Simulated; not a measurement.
**Geometry relaxation, with input and output: AsPH$_{6}$ (part 1 of 2)**

- system: AsPH$_{6}$, SMILES P.[AsH3]
- method: RKS PBE-D4/def2-SVP

Figures and captions count atoms from 1; the log counts them from 0 in places.

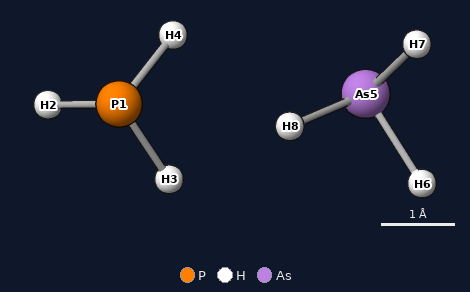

The starting structure (ball-and-stick view, seen at a tilt; atoms are numbered from 1 in the order of the input).

### Summary

```csv
quantity,value
outcome,converged
total energy,−70202.7921 eV
mean-field energy,−70202.6804 eV
dispersion energy,−0.1117 eV
SCF solution under orbital rotations,stable
largest force (length of the vector) at the end,0.016 eV/Å
dipole moment,0.44 D
hardware,"4 threads of Arm Neoverse V1, 23 GiB of memory available, shared host"
wall time,11 s (CPU time 38 s)
peak memory,0.13 GiB
```

### Input file
```yaml
crystal:
  periodic: [false, false, false]
  atoms:
    - {symbol: P, position_ang: [0.410500, 0.347700, -1.811300]}
    - {symbol: H, position_ang: [0.161900, 0.167000, -3.164200]}
    - {symbol: H, position_ang: [-0.937300, 0.501800, -1.519300]}
    - {symbol: H, position_ang: [0.364900, -1.016500, -1.560300]}
    - {symbol: As, position_ang: [-0.157900, -0.482800, 1.598300]}
    - {symbol: H, position_ang: [-1.119400, 0.292900, 2.443000]}
    - {symbol: H, position_ang: [0.749200, -0.606100, 2.782400]}
    - {symbol: H, position_ang: [0.528100, 0.795900, 1.231400]}
basis:
  gaussian: {orbitals: def2-SVP}
hamiltonian: {xc: pbe, dispersion: d4}
relax: {f_tol: 0.03, max_steps: 250}
```

Run as:
```bash
dft run in.yaml --threads 4 --pin off --events-out ev --progress --plain --max-ram 9574MiB
```

### The program's output
```
Functional definition: PBE
  name "PBE"
  cite "Perdew, Burke & Ernzerhof, Phys. Rev. Lett. 77, 3865 (1996) doi:10.1103/PhysRevLett.77.3865"
  parent pbe
  parameter kappa = 0.804
  parameter beta = 0.06672455060314922
  exchange = pbe_x(kappa = kappa, mu = beta*pi^2/3)
  correlation = pbe_c(beta = beta)
918 factors; their error is unknown
mean field evaluation 1: about -70201.4178 eV, gradient 1.9e1 eV
mean field evaluation 2: about -70202.0076 eV, gradient 1.5e1 eV
mean field evaluation 4: about -70202.5072 eV, gradient 7.5e-1 eV
mean field evaluation 8: about -70202.4669 eV, gradient 9.5e-3 eV
mean field -70202.46693261 eV, -2579.8930748321 hartree, gradient 5.2e-5 eV, S^2 0.000000; 0 other end points of the search recorded, 0 dependent functions left out
the calculation of the forces begins
reference -70202.46696149 eV, -2579.8930758935 hartree; 27, 27 occupied and 53, 53 virtual orbitals, 918 factors
relax step   1: F+E_penalty+E_count = -70202.58895806 eV  Δ(F+E_penalty+E_count) = +0.000e0 eV  max|allowed force component| = 1.358e0 eV/Å  Δτ_max = 0.0000 Å  (21 SCF iters, accepted)
these checks for a lower state are left out or cut short: starts, cluster_reference, orbital_swaps, neighbouring_geometries, increment
918 factors; their error is unknown
mean field evaluation 16: about -70202.6347 eV, gradient 5.7e-2 eV
mean field -70202.63475607 eV, -2579.8992422307 hartree, gradient 4.4e-5 eV, S^2 0.000000; 0 other end points of the search recorded, 0 dependent functions left out
[... from here on the field's lines of each further geometry are left out, up to the last ...]
relax step   2: F+E_penalty+E_count = -70202.74565799 eV  Δ(F+E_penalty+E_count) = -1.567e-1 eV  max|allowed force component| = 5.379e-1 eV/Å  Δτ_max = 0.1902 Å  (23 SCF iters, accepted)
relax step   3: F+E_penalty+E_count = -70202.76435135 eV  Δ(F+E_penalty+E_count) = -1.869e-2 eV  max|allowed force component| = 1.348e-1 eV/Å  Δτ_max = 0.0217 Å  (23 SCF iters, accepted)
relax step   4: F+E_penalty+E_count = -70202.76642881 eV  Δ(F+E_penalty+E_count) = -2.077e-3 eV  max|allowed force component| = 1.162e-2 eV/Å  Δτ_max = 0.0689 Å  (22 SCF iters, accepted)
relax step   5: F+E_penalty+E_count = -70202.76673957 eV  Δ(F+E_penalty+E_count) = -3.108e-4 eV  max|allowed force component| = 5.234e-2 eV/Å  Δτ_max = 0.0474 Å  (22 SCF iters, accepted)
relax step   6: F+E_penalty+E_count = -70202.76703184 eV  Δ(F+E_penalty+E_count) = -2.923e-4 eV  max|allowed force component| = 5.458e-2 eV/Å  Δτ_max = 0.0321 Å  (21 SCF iters, accepted)
relax step   7: F+E_penalty+E_count = -70202.76749976 eV  Δ(F+E_penalty+E_count) = -4.679e-4 eV  max|allowed force component| = 1.227e-1 eV/Å  Δτ_max = 0.0978 Å  (21 SCF iters, accepted)
relax step   8: F+E_penalty+E_count = -70202.76818386 eV  Δ(F+E_penalty+E_count) = -6.841e-4 eV  max|allowed force component| = 7.116e-2 eV/Å  Δτ_max = 0.0099 Å  (22 SCF iters, accepted)
relax step   9: F+E_penalty+E_count = -70202.77259628 eV  Δ(F+E_penalty+E_count) = -4.412e-3 eV  max|allowed force component| = 5.680e-2 eV/Å  Δτ_max = 0.1727 Å  (25 SCF iters, accepted)
relax step  10: F+E_penalty+E_count = -70202.77305564 eV  Δ(F+E_penalty+E_count) = -4.594e-4 eV  max|allowed force component| = 2.746e-1 eV/Å  Δτ_max = 0.1951 Å  (23 SCF iters, accepted)
relax step  11: F+E_penalty+E_count = -70202.78049804 eV  Δ(F+E_penalty+E_count) = -7.442e-3 eV  max|allowed force component| = 3.966e-2 eV/Å  Δτ_max = 0.0884 Å  (22 SCF iters, accepted)
relax step  12: F+E_penalty+E_count = -70202.78114767 eV  Δ(F+E_penalty+E_count) = -6.496e-4 eV  max|allowed force component| = 5.042e-3 eV/Å  Δτ_max = 0.0416 Å  (22 SCF iters, accepted)
relax step  13: F+E_penalty+E_count = -70202.77389408 eV  Δ(F+E_penalty+E_count) = +7.254e-3 eV  max|allowed force component| = 4.426e-1 eV/Å  Δτ_max = 0.1946 Å  (25 SCF iters, rejected (line search))
relax step  14: F+E_penalty+E_count = -70202.78140845 eV  Δ(F+E_penalty+E_count) = -2.608e-4 eV  max|allowed force component| = 1.331e-1 eV/Å  Δτ_max = 0.0951 Å  (22 SCF iters, accepted)
relax step  15: F+E_penalty+E_count = -70202.78150234 eV  Δ(F+E_penalty+E_count) = -9.389e-5 eV  max|allowed force component| = 9.251e-2 eV/Å  Δτ_max = 0.0488 Å  (21 SCF iters, accepted)
relax step  16: F+E_penalty+E_count = -70202.78358695 eV  Δ(F+E_penalty+E_count) = -2.085e-3 eV  max|allowed force component| = 2.123e-2 eV/Å  Δτ_max = 0.1264 Å  (22 SCF iters, accepted)
relax step  17: F+E_penalty+E_count = -70202.78249739 eV  Δ(F+E_penalty+E_count) = +1.090e-3 eV  max|allowed force component| = 2.495e-1 eV/Å  Δτ_max = 0.1253 Å  (22 SCF iters, rejected (line search))
relax step  18: F+E_penalty+E_count = -70202.78487544 eV  Δ(F+E_penalty+E_count) = -1.288e-3 eV  max|allowed force component| = 8.711e-2 eV/Å  Δτ_max = 0.0609 Å  (23 SCF iters, accepted)
relax step  19: F+E_penalty+E_count = -70202.78516821 eV  Δ(F+E_penalty+E_count) = -2.928e-4 eV  max|allowed force component| = 2.680e-1 eV/Å  Δτ_max = 0.0925 Å  (21 SCF iters, accepted)
relax step  20: F+E_penalty+E_count = -70202.78735437 eV  Δ(F+E_penalty+E_count) = -2.186e-3 eV  max|allowed force component| = 1.397e-1 eV/Å  Δτ_max = 0.0106 Å  (22 SCF iters, accepted)
the calculation of the forces begins
reference -70202.68041264 eV, -2579.9009200787 hartree; 27, 27 occupied and 53, 53 virtual orbitals, 918 factors
relax step  21: F+E_penalty+E_count = -70202.79205114 eV  Δ(F+E_penalty+E_count) = -4.697e-3 eV  max|allowed force component| = 1.393e-2 eV/Å  Δτ_max = 0.1147 Å  (22 SCF iters, accepted)
918 factors; their error is unknown
mean field evaluation 128: about -70202.6804 eV, gradient 2.6e-2 eV
```

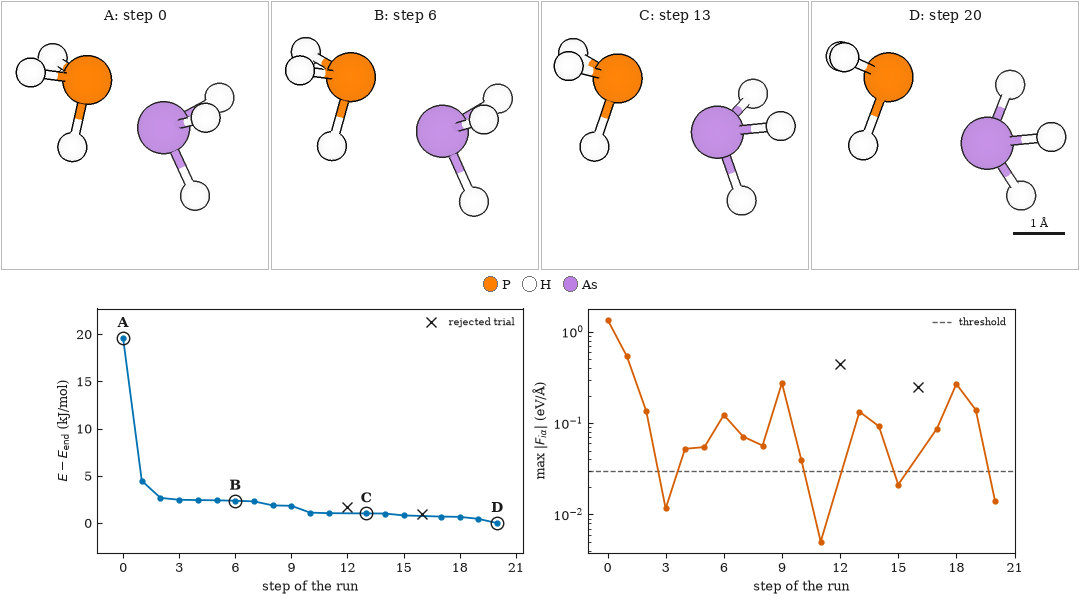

Frames of the relaxation (ball-and-stick view, seen at a tilt) above the curves, on which the letters mark them (the first geometry is step 0 here and step 1 in the log).

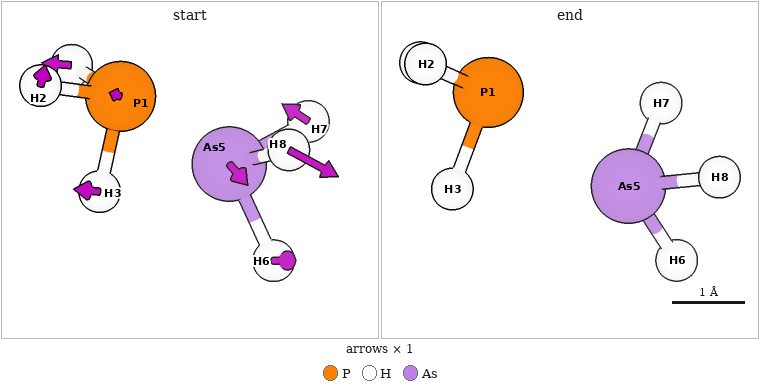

Before (left) and after (right) the relaxation, at one scale (ball-and-stick view, seen at a tilt). The pink arrows give the displacements, at true length. The largest move after the best rigid fit is that of H8, 0.82 Å. By element the largest moves are H 0.82 Å, As 0.47 Å, P 0.20 Å. Among the contacts that change: P1–H2 1.387 → 1.444 Å, As5–H6 1.497 → 1.542 Å. Among the angles that change: H6–As5–H7 89.2° → 91.4°, H6–As5–H8 89.4° → 91.7°. Over 20 geometry steps the energy falls by 19.6 kJ/mol. The largest force component goes from 1.4 to 0.014 eV/Å. The line search rejected the trial steps at points 12, 16 (counted from 0) and went back. (Atoms are counted from 1 in the order of the input.)

```
mean field -70202.68038206 eV, -2579.9009189547 hartree, gradient 7.9e-5 eV, S^2 0.000000; 1 other end points of the search recorded, 0 dependent functions left out
the calculation of the forces begins
reference -70202.68041264 eV, -2579.9009200787 hartree; 27, 27 occupied and 53, 53 virtual orbitals, 918 factors
Total energy: -70202.79208173 eV, -2579.9050238419 hartree
Atom 0 at     0.374630     0.155044    -1.874523 Å, force     0.005924     0.000531    -0.003565 eV/Å
Atom 1 at     0.482078     0.208952    -3.313420 Å, force     0.006844     0.001039     0.002468 eV/Å
Atom 2 at    -1.043597     0.398889    -1.907656 Å, force    -0.000926     0.003154    -0.000510 eV/Å
Atom 3 at     0.190466    -1.272952    -1.883907 Å, force    -0.007505    -0.005724     0.007352 eV/Å
Atom 4 at    -0.287504    -0.041138     1.687489 Å, force    -0.005597     0.003499    -0.010672 eV/Å
Atom 5 at    -1.033315     0.146943     3.023968 Å, force     0.006506    -0.004259     0.013930 eV/Å
Atom 6 at     0.818771    -0.860975     2.376909 Å, force     0.002429     0.001029    -0.007377 eV/Å
Atom 7 at     0.498472     1.265138     1.891140 Å, force    -0.007676     0.000732    -0.001626 eV/Å
Dipole moment:    -0.069174    -0.053540    -0.023778 e Å
```

### Trajectory as extended XYZ (Å, eV, eV/Å), 21 frames, from step=1 to step=21
```
8
Properties=species:S:1:pos:R:3:forces:R:3 step=1 energy=-70202.58896
P     0.4105    0.3477   -1.8113    1.3576   1.0924   0.5730
H     0.1619    0.1670   -3.1642   -0.1990  -0.1137  -1.2063
H    -0.9373    0.5018   -1.5193   -1.1380   0.1563   0.2529
H     0.3649   -1.0165   -1.5603   -0.0009  -1.1207   0.2075
As   -0.1579   -0.4828    1.5983   -0.2550  -0.7870  -0.5427
H    -1.1194    0.2929    2.4430   -0.6567   0.3533   0.4126
H     0.7492   -0.6061    2.7824    0.5239  -0.2256   0.6232
H     0.5281    0.7959    1.2314    0.3682   0.6449  -0.3202
8
Properties=species:S:1:pos:R:3:forces:R:3 step=2 energy=-70202.74566
P     0.4244    0.3535   -1.9693    0.5379   0.4504   0.2948
H     0.1497    0.1724   -3.3506   -0.1144  -0.0777  -0.4168
H    -0.9469    0.5187   -1.6366   -0.4003   0.0332   0.0640
H     0.3893   -1.0388   -1.6944   -0.0229  -0.4091   0.0455
As   -0.1580   -0.4686    1.7734   -0.0816  -0.2603  -0.2881
H    -1.1943    0.3030    2.5975    0.0032   0.0890   0.1260
H     0.7915   -0.6570    2.9607    0.0351   0.0787   0.1308
H     0.5443    0.8167    1.3193    0.0431   0.0957   0.0438
8
Properties=species:S:1:pos:R:3:forces:R:3 step=3 energy=-70202.76435
P     0.4339    0.3598   -1.9745    0.1348   0.1172   0.0734
H     0.1449    0.1737   -3.3694   -0.0304  -0.0224  -0.0920
H    -0.9540    0.5225   -1.6415   -0.0869  -0.0064   0.0085
H     0.3956   -1.0499   -1.7062   -0.0173  -0.0908  -0.0007
As   -0.1629   -0.4804    1.7708   -0.0142  -0.0340  -0.0331
H    -1.1836    0.3045    2.6163    0.0267   0.0119   0.0080
H     0.7825   -0.6455    2.9751   -0.0060   0.0283   0.0026
H     0.5436    0.8152    1.3294   -0.0067  -0.0038   0.0334
8
Properties=species:S:1:pos:R:3:forces:R:3 step=4 energy=-70202.76643
P     0.4347    0.3471   -1.9733    0.0014  -0.0049   0.0067
H     0.1594    0.2149   -3.3824   -0.0004   0.0016  -0.0029
H    -0.9634    0.4909   -1.6547   -0.0012  -0.0028  -0.0029
H     0.3892   -1.0781   -1.7687   -0.0009   0.0026  -0.0051
As   -0.1679   -0.4763    1.7901    0.0027   0.0035  -0.0116
H    -1.1749    0.3190    2.6413   -0.0034   0.0026   0.0065
H     0.7800   -0.6358    2.9929    0.0024  -0.0014   0.0063
H     0.5430    0.8182    1.3548   -0.0006  -0.0012   0.0030
```
